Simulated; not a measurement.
## PbS (Galena): a sound gap and some common mistakes

Aim: a reference run on PbS (Galena), then inputs with one mistake each.

Method: DFT, PBE, plane waves, PAW; PAW set soft_1.

The database entry behind the starting cell differs from later determinations by our own check (about 0.1 % short), so it need not match the best structure at ambient conditions.

**1. The structure**

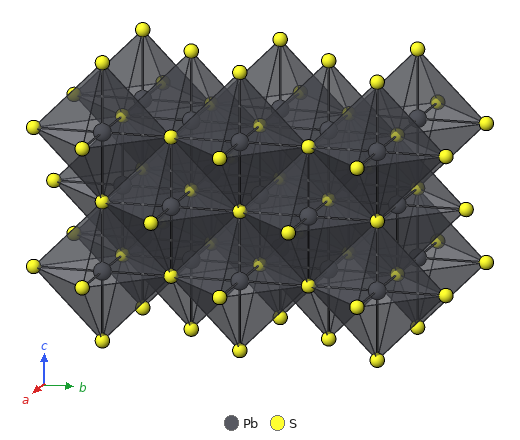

The starting structure, seen slightly off an axis (lead dark grey, sulfur yellow). 1×2×1 cells are drawn. This picture shows the conventional cell, with its axes. Some periodic images of atoms are drawn too.

The cell and positions come from the Crystallography Open Database and are kept as given unless a step says otherwise. Spin-orbit coupling is left out unless a step names it.

**2. The sound run: PBE bands**

The cheap functional maps the bands first; the places of the edges decide which points the dearer methods must see.

input.yaml reads:

```yaml
crystal:
  lattice:
    - [0.0, 2.96575, 2.96575]
    - [2.96575, 0.0, 2.96575]
    - [2.96575, 2.96575, 0.0]
  atoms:
    - { symbol: Pb, position: [0.0, 0.0, 0.0] }
    - { symbol: S, position: [0.5, 0.5, 0.5] }
kpoints:
  mp_grid: { grid: [6, 6, 6] }
  band_path:
    path:
      - [[0.0, 0.0, 0.0], [0.5, 0.0, 0.5], [0.625, 0.25, 0.625]]
      - [[0.375, 0.375, 0.75], [0.0, 0.0, 0.0], [0.5, 0.5, 0.5], [0.5, 0.25, 0.75], [0.5, 0.0, 0.5]]
    npoints: 10
hamiltonian:
  xc: pbe
  pseudopotentials: { kind: paw, paw: { folder: soft_1 } }
scf:
  occupations: { method: fermi_dirac, width: 0.02 }
  n_extra_bands: 4
output:
  eigenvalues: true
```

Run with:

```console
dft run input.yaml --threads 24 --pin off --max-ram 82944MiB --backend cuda --events-out ev --progress --plain --runs-dir out --devices 1 --max-vram 78GiB
```

Numbers of over 12 decimals in the logs are rounded to 6 here.

The log of the run:

```text
scf.n_extra_bands = 4 over 10 filled bands (N_el = 20.0): the run solves 14 bands
GPUs: using 1 of 1 available (devices: 1).
Engine: dft, aarch64-unknown-linux-gnu
Pseudopotentials: kind: paw
Pseudopotential: Pb, paw, valence charge 14, recommended cutoff 420 eV (normal), soft_1/Pb.paw
Pseudopotential: S, paw, valence charge 6, recommended cutoff 420 eV (normal), soft_1/S.paw
Functional definition: PBE
  parameter kappa = 0.804
  parameter beta = 0.066725
  exchange = pbe_x(kappa = kappa, mu = beta*pi^2/3)
  correlation = pbe_c(beta = beta)
device memory: the entry about to start is reckoned to put 0.7 GiB on a device that reports 180.4 GiB free (of which the cap on the GPU budget leaves the run 78.0 GiB)
GPU FFT provider: cuFFT
GPU libraries: cuBLAS 13.8.1, cuFFT 12.4.0, cuSOLVER 12.3.2
GPU matrix products: emulated (plane waves: as basis.precision tells), large ones in fixed point in workspaces of 1.00 GiB
Crystal: 2 atoms, lattice volume = 52.172 Å³
Basis set: ecut = 420 eV, 965 PW (Γ)
Bands: 14, of which v1, the nominal top of the filled ones, is band 10 counted from 1 (9 counted from 0)
Symmetry: 48 space group operations
Space group: Fm-3m (ITA 225), of the structure as read, at distance tolerance 3.7e-5 Å
k-points: 16 of 216
Non-local potential: Pb, projectors of the file, l = 0: 2, l = 1: 2, l = 2: 2, l = 3: 1
Non-local potential: S, projectors of the file, l = 0: 2, l = 1: 2, l = 2: 1
PAW form: soft (Blöchl's): semilocal exchange-correlation on the pseudo side does not see the compensation charge
PAW one-centre angular grid: Pb, 590 points (default); XC on 64 Gauss nodes
PAW one-centre angular grid: S, 110 points (default); XC on 64 Gauss nodes
Initial density: superposition of atomic densities (chi_scale 0.1, normalization cell, long waves kept (reshape's long-wave potential 0.00 eV rms))
Initial wavefunctions: pseudopotential atomic-orbital guess
GPU buffer pool allocated for 27000 grid points (all kernels)
GPU transforms: local potential and band sums: pruned to the plane-wave sphere, on 30×30×30
Functional: x = pbe(κ = 0.804, μ = 0.219515), c = pbe(β = 0.066725)
SCF iter   1: F=—  HF=-12812.264032 eV  |F-HF|=—  |Δ(HF+E_count)|=         —  Δρ=3.10e-2  dr2=1.11e0  ethr=3.10e-3  ⟨swp⟩=7.2  Hψ=1521  notcnv=0
preconditioner: auto → none  [insulator: Δε(μ)=0.743 eV  Ē_g=15.332 eV  σ=0.020 eV  W_gap=1.00  n_scr=14 (ndim 8)  ℏωp=23.0 eV  f_vac=0.000  D(μ)=0.00/eV (n_scr^D=0)  ε∞_Penn≈3.2]
SCF iter   2: F=—  HF=-12812.019310 eV  |F-HF|=—  |Δ(HF+E_count)|=   2.45e-1  Δρ=1.36e-2  dr2=1.89e-1  ethr=3.10e-3  ⟨swp⟩=2.1  Hψ=426  notcnv=0
SCF iter   3: F=—  HF=-12811.978180 eV  |F-HF|=—  |Δ(HF+E_count)|=   4.11e-2  Δρ=1.90e-3  dr2=1.49e-3  ethr=9.47e-4  ⟨swp⟩=2.9  Hψ=365  notcnv=0
SCF iter   4: F=—  HF=-12811.978515 eV  |F-HF|=—  |Δ(HF+E_count)|=   3.36e-4  Δρ=5.01e-4  dr2=6.63e-5  ethr=7.47e-6  ⟨swp⟩=2.0  Hψ=576  notcnv=0
SCF iter   5: F=—  HF=-12811.978529 eV  |F-HF|=—  |Δ(HF+E_count)|=   1.44e-5  Δρ=1.11e-4  dr2=2.30e-6  ethr=3.31e-7  ⟨swp⟩=2.0  Hψ=367  notcnv=0
SCF iter   6: F=-12811.978533 eV  HF=-12811.978534 eV  |F-HF|=8.20e-8  |Δ(HF+E_count)|=   4.04e-6  Δρ=1.09e-5  dr2=9.12e-8  ethr=5.00e-10  ⟨swp⟩=5.9  Hψ=928  notcnv=0
SCF 1 converged in 6 iterations: F = -12811.978533 eV  dr2 = 9.12e-8
[...]
device memory: the entry about to start is reckoned to put 0.9 GiB on a device that reports 182.5 GiB free (of which the cap on the GPU budget leaves the run 78.0 GiB)
NSCF: frozen V_eff on 62 k-points, pencils in batches of 32, up to order 64
SCF converged after 6 iterations
Free energy (F): -12811.978533 eV
Harris-Foulkes:  -12811.978534 eV  (|F-HF|=8.20e-8)
Internal energy: -12811.978532 eV  (E = F + TS)
E sigma→0 (E₀):  -12811.978533 eV
Entropy (-TS):   -0.000002 eV (-0.001 meV/atom)
Fermi energy:    8.747921 eV
--- Per-component energies (eV) ---
  E_band       = -52.840349
  E_kinetic    = 397.167388
  E_local      = -1188.181591  (includes V_loc(G=0)·N_el)
  E_nonlocal   = 339.499043
  E_hartree    = 447.400614
  E_xc         = -295.750658
  E_vxc        = -221.720054  (∫ρ·V_xc dr)
  E_paw        = -10998.756919  (= ΣΔE_a)
  E_vpaw       = -274.411800  (= ΣTr[D̂ρ^β])
  E_aug_tail   = -0.000006  (compensation charges beyond the density's cutoff)
  E_ewald      = -1513.356403
  E_smearing   = -0.000002  (= −TS)
  E_closure    = -0.000000  (closes the sum)
  Σ components = -12811.978533   (vs F -12811.978533, Δ=0.00e0)
--- Band table (eV; the first three rows and the last of 16) ---
  k-point 0: bands = [... 6 lower, 2.5299, 6.3906, 6.3906, 6.3906, 13.7847, 13.7847, 13.7847, 15.2683]
  k-point 1: bands = [... 6 lower, 1.7801, 6.4642, 6.4642, 6.9416, 11.9816, 12.5835, 12.5835, 15.2326]
  k-point 2: bands = [... 6 lower, 0.4375, 6.6541, 6.6541, 7.8314, 10.0392, 11.1237, 11.1237, 15.9280]
  k-point 15: bands = [... 6 lower, 0.7763, 3.7339, 4.5933, 6.7597, 11.7311, 12.8180, 13.6648, 15.4395]
```

Run time: 1.8 s. Hardware: 1 × NVIDIA GB200 (shared by 2 runs) with 24 threads of Arm Neoverse V2, shared host; peak memory 1 GiB; 1.8 s of CPU time.

The column dr2 measures how far the density is from self-consistency, as an energy; F and HF (Harris–Foulkes) agree once it is small.

This step gave:

```yaml
filled_bands: 10
gap: 0.3666 eV
valence_top_at: L
conduction_bottom_at: L
least_direct_gap: 0.3666 eV
```

The gap is direct, at (0.500, 0.500, 0.500).

**3. Faulty input 1**

input.yaml, the sections that differ from step 2:

```yaml
kpoints:
  mp_grid: { grid: [6, 6, 6] }
scf:
  occupations: { method: fixed }
  n_extra_bands: 4
basis:
  ENCUT: 500
# crystal, hamiltonian, output: as in step 2
```

The log of the run:

```text
Error: YAML parse error: error: line 20 column 3: unknown field `ENCUT`, expected one of ecutwfc, ecutrho_ratio, smooth_cutoff_half_width, xc_grid, low_memory, fft_grid_basis, precision, gaussian, splines
  --> <input>:20:3
   |
18 |   eigenvalues: true
19 | basis:
20 |   ENCUT: 500
   |   ^ unknown field `ENCUT`, expected one of ecutwfc, ecutrho_ratio, smooth_cutoff_half_width, xc_grid, low_memory, fft_grid_basis, precision, gaussian, splines
```

The job ended after 0.02 s (24 threads; peak memory 0.018 GiB).

What is the fault?

The run ended with an error.

The program's message: “Error: YAML parse error: error: line 20 column 3: unknown field `ENCUT`, expected one of ecutwfc, ecutrho_ratio, smooth_cutoff_half_width, xc_grid, low_memory, fft_grid_basis, precision, gaussian, spl …”

The fault: a key or word of another program. The word belongs to another program; here the wavefunction cutoff is basis.ecutwfc, the mesh kpoints.mp_grid and the screened hybrid hse06.

**4. Faulty input 2**

input.yaml, the sections that differ from step 3:

```yaml
kpoints:
  mp_grid: { grid: [6, 6, 6] }
  band_path:
    path:
      - [0.0, 0.0, 0.0]
      - [0.5, 0.0, 0.5]
      - [0.625, 0.25, 0.625]
      - [0.375, 0.375, 0.75]
      - [0.5, 0.5, 0.5]
      - [0.5, 0.25, 0.75]
    npoints: 1
scf:
  occupations: { method: fixed }
  n_extra_bands: 4
  max_iter: 2
# crystal, hamiltonian, output: as in step 3
# basis: removed
```

The log of the run:

```text
scf.n_extra_bands = 4 over 10 filled bands (N_el = 20.0): the run solves 14 bands
GPUs: using 1 of 1 available (devices: 1).
[... 9 set-up lines left out ...]
device memory: the entry about to start is reckoned to put 0.7 GiB on a device that reports 182.4 GiB free (of which the cap on the GPU budget leaves the run 78.0 GiB)
GPU FFT provider: cuFFT
GPU libraries: cuBLAS 13.8.1, cuFFT 12.4.0, cuSOLVER 12.3.2
GPU matrix products: emulated (plane waves: as basis.precision tells), large ones in fixed point in workspaces of 1.00 GiB
Crystal: 2 atoms, lattice volume = 52.172 Å³
Basis set: ecut = 420 eV, 965 PW (Γ)
Bands: 14, of which v1, the nominal top of the filled ones, is band 10 counted from 1 (9 counted from 0)
[... 2 set-up lines left out ...]
k-points: 16 of 216
[... 7 set-up lines left out ...]
GPU buffer pool allocated for 27000 grid points (all kernels)
GPU transforms: local potential and band sums: pruned to the plane-wave sphere, on 30×30×30
[... 1 set-up line left out ...]
SCF iter   1: F=—  HF=-12812.264381 eV  |F-HF|=—  |Δ(HF+E_count)|=         —  Δρ=3.10e-2  dr2=1.10e0  ethr=3.10e-3  ⟨swp⟩=7.6  Hψ=2940  notcnv=0
preconditioner: auto → none  [insulator: Δε(μ)=0.743 eV  Ē_g=15.332 eV  n_scr=14 (ndim 8)  ℏωp=23.0 eV  f_vac=0.000  ε∞_Penn≈3.2]
SCF iter   2: F=—  HF=-12812.020757 eV  |F-HF|=—  |Δ(HF+E_count)|=   2.44e-1  Δρ=1.66e-2  dr2=1.79e-1  ethr=3.10e-3  ⟨swp⟩=7.3  Hψ=1946  notcnv=0
Error: did not converge after 2 iterations: dr2 = 1.79e-1 (threshold 1.00e-7), under the density mixer `msr1`, which `scf.mixing.algorithm: auto` chose by the deck's other keys (type `scf.mixing.algorithm: msr1` to keep it); at k-index 3, counted from 0 in this SCF's own list of k-points, the highest band that the last eigensolve's fill by count filled, 8.695259 eV, and the lowest that it left empty, 8.884633 eV, lay [...]
```

It took 1.2 s on 1 × NVIDIA GB200 (shared by 2 runs) with 24 threads; peak memory 0.97 GiB.

What is the fault?

The run stopped without converging, so none of its numbers is a property of the system.

The program's message: “Error: did not converge after 2 iterations: dr2 = 1.79e-1 (threshold 1.00e-7), under the density mixer `msr1`, which `scf.mixing.algorithm: auto` chose by the deck's other keys (type `scf.mixing.algor …”

The fault: too few SCF iterations. The loop ends before the density is self-consistent.

**5. Faulty input 3**

input.yaml, the sections that differ from step 4:

```yaml
kpoints:
  mp_grid: { grid: [3, 3, 3] }
scf:
  occupations: { method: fermi_dirac, width: 0.02 }
  n_extra_bands: 4
# crystal, hamiltonian, output: as in step 4
```

The log of the run:

```text
[...]
GPUs: using 1 of 1 available (devices: 1).
[...]
GPU FFT provider: cuFFT
GPU libraries: cuBLAS 13.8.1, cuFFT 12.4.0, cuSOLVER 12.3.2
[...]
Crystal: 2 atoms, lattice volume = 52.172 Å³
Basis set: ecut = 420 eV, 965 PW (Γ)
Bands: 14, of which v1, the nominal top of the filled ones, is band 10 counted from 1 (9 counted from 0)
[... 1 set-up line left out ...]
[...]
k-points: 4 of 27
[...]
GPU buffer pool allocated for 27000 grid points (all kernels)
[...]
SCF iter   1: F=—  HF=-12812.360572 eV  |F-HF|=—  |Δ(HF+E_count)|=         —  Δρ=2.98e-2  dr2=1.04e0  ethr=3.10e-3  ⟨swp⟩=7.0  Hψ=364  notcnv=0
[...]
SCF iter   6: F=-12812.091768 eV  HF=-12812.091769 eV  |F-HF|=2.76e-8  |Δ(HF+E_count)|=   6.13e-6  Δρ=7.51e-6  dr2=5.00e-8  ethr=5.00e-10  ⟨swp⟩=6.2  Hψ=234  notcnv=0
SCF 1 converged in 6 iterations: F = -12812.091768 eV  dr2 = 5.00e-8
[...]
SCF converged after 6 iterations
Free energy (F): -12812.091768 eV
[...]
Internal energy: -12812.091768 eV  (E = F + TS)
E sigma→0 (E₀):  -12812.091768 eV
Fermi energy:    8.907164 eV
[...]
--- Band table (eV) ---
  k-point 0: bands = [... 6 lower, 2.5016, 6.3537, 6.3537, 6.3537, 13.7680, 13.7680, 13.7680, 15.2481]
  k-point 1: bands = [... 6 lower, 0.4158, 6.6159, 6.6159, 7.7984, 10.0160, 11.1063, 11.1063, 15.9043]
  k-point 2: bands = [... 6 lower, 1.1216, 5.2920, 5.3865, 5.3865, 12.2833, 12.7909, 13.7568, 13.7568]
  k-point 3: bands = [... 6 lower, 0.3154, 4.0625, 5.9331, 6.5950, 11.1957, 11.9553, 13.2818, 15.7577]
```

Run time: 1.8 s. Hardware: 1 × NVIDIA GB200 (shared by 2 runs) with 24 threads; peak memory 0.97 GiB.

It printed:

| Property | Result |
| --- | --- |
| Fermi energy | 8.907 eV |
| gap | 2.218 eV |
| least direct gap | 2.218 eV |

Q: What is wrong here?

The run ended normally, though the input holds a fault or crude settings.

The fault: gap read off a coarse mesh, no band path. The gap is then the least over a few points, which may miss the edges; the density is rough too. The gap by band count reads 2.22 eV against 0.37 eV.

**6. Faulty input 4**

input.yaml, the sections that differ from step 5:

```yaml
kpoints:
  mp_grid: { grid: [6, 6, 6] }
  band_path:
    path:
      - [0.0, 0.0, 0.0]
      - [0.5, 0.0, 0.5]
      - [0.625, 0.25, 0.625]
      - [0.375, 0.375, 0.75]
      - [0.5, 0.5, 0.5]
      - [0.5, 0.25, 0.75]
    npoints: 1
scf:
  occupations: { method: fermi_dirac, width: 0.05 }
  n_extra_bands: 4
  max_iter: 60
total_charge: -1
# crystal, hamiltonian, output: as in step 5
```

The log of the run:

```text
[...]
GPUs: using 1 of 1 available (devices: 1).
[...]
GPU FFT provider: cuFFT
GPU libraries: cuBLAS 13.8.1, cuFFT 12.4.0, cuSOLVER 12.3.2
[...]
Crystal: 2 atoms, lattice volume = 52.172 Å³
Basis set: ecut = 420 eV, 965 PW (Γ)
Bands: 15, of which v1, the nominal top of the filled ones, is band 11 counted from 1 (10 counted from 0)
[... 1 set-up line left out ...]
[...]
k-points: 16 of 216
[...]
GPU buffer pool allocated for 27000 grid points (all kernels)
[...]
SCF iter   1: F=—  HF=-12804.311098 eV  |F-HF|=—  |Δ(HF+E_count)|=         —  Δρ=8.12e-2  dr2=5.46e0  ethr=3.10e-3  ⟨swp⟩=6.6  Hψ=1508  notcnv=0
[...]
SCF iter   7: F=-12801.992528 eV  HF=-12801.992528 eV  |F-HF|=2.33e-9  |Δ(HF+E_count)|=   4.13e-7  Δρ=3.78e-6  dr2=3.55e-9  ethr=4.76e-10  ⟨swp⟩=6.0  Hψ=1243  notcnv=0
SCF 1 converged in 7 iterations: F = -12801.992528 eV  dr2 = 3.55e-9
[...]
NSCF: frozen V_eff on 6 k-points
SCF converged after 7 iterations
Free energy (F): -12801.992528 eV
[...]
Internal energy: -12801.979916 eV  (E = F + TS)
E sigma→0 (E₀):  -12801.986222 eV
Entropy (-TS):   -0.012611 eV (-6.306 meV/atom)
Fermi energy:    10.228264 eV
[...]
--- Band table (eV; the first three rows and the last of 16) ---
  k-point 0: bands = [... 7 lower, 6.1518, 6.1518, 6.1518, 13.5200, 13.5200, 13.5200, 14.7831, 14.7831]
  k-point 1: bands = [... 7 lower, 6.2229, 6.2229, 6.7148, 11.6089, 12.2848, 12.2848, 14.6463, 15.4084]
  k-point 2: bands = [... 7 lower, 6.4089, 6.4089, 7.5867, 9.6553, 10.8102, 10.8102, 15.3063, 16.8257]
  k-point 15: bands = [... 7 lower, 3.3689, 4.2683, 6.5239, 11.4386, 12.3291, 13.3045, 15.0814, 17.8039]
```

The job ended after 1.1 s (1 × NVIDIA GB200 (shared by 2 runs) with 24 threads; peak memory 1 GiB; 1.8 s of CPU time).

It printed:

- Fermi energy: 10.23 eV

What is the fault?

The run ended normally, though the input holds a fault or crude settings.

The fault: a charged cell. The added or removed charge fills or empties states, and the cell is no longer the neutral crystal; it is another system.

**7. Summary of results**

```json
{"sound run": "gap 0.37 eV", "a key or word of another program": "refused", "too few SCF iterations": "not converged", "gap read off a coarse mesh, no band path": "converged, gap 2.22 eV", "a charged cell": "converged"}
```

What this shows: 1 of the 4 faulty inputs ran to the end and printed a gap: a normal exit is no proof of a sound input, and warnings, forces and pressure in the log are worth a look.

[Paths, hosts, dates, memory and timing lines, banners, echoed tables and standing remarks are left out of the program output.]

[Logs are printed without paths, hosts, clocks, repeated set-up lines and the standing remarks that a program may print on its own settings, such as how far it seeks lower states.]

[Runs of the session that timed out or met a known fault of the program may be left out.]

[Cells called generated may have been cut or substituted from an entry of the Crystallography Open Database or the Materials Project.]

[Hosts, paths, dates, database ids (printed as entryN), source tags and the programs' standing remarks are cut or masked in the printed files.]
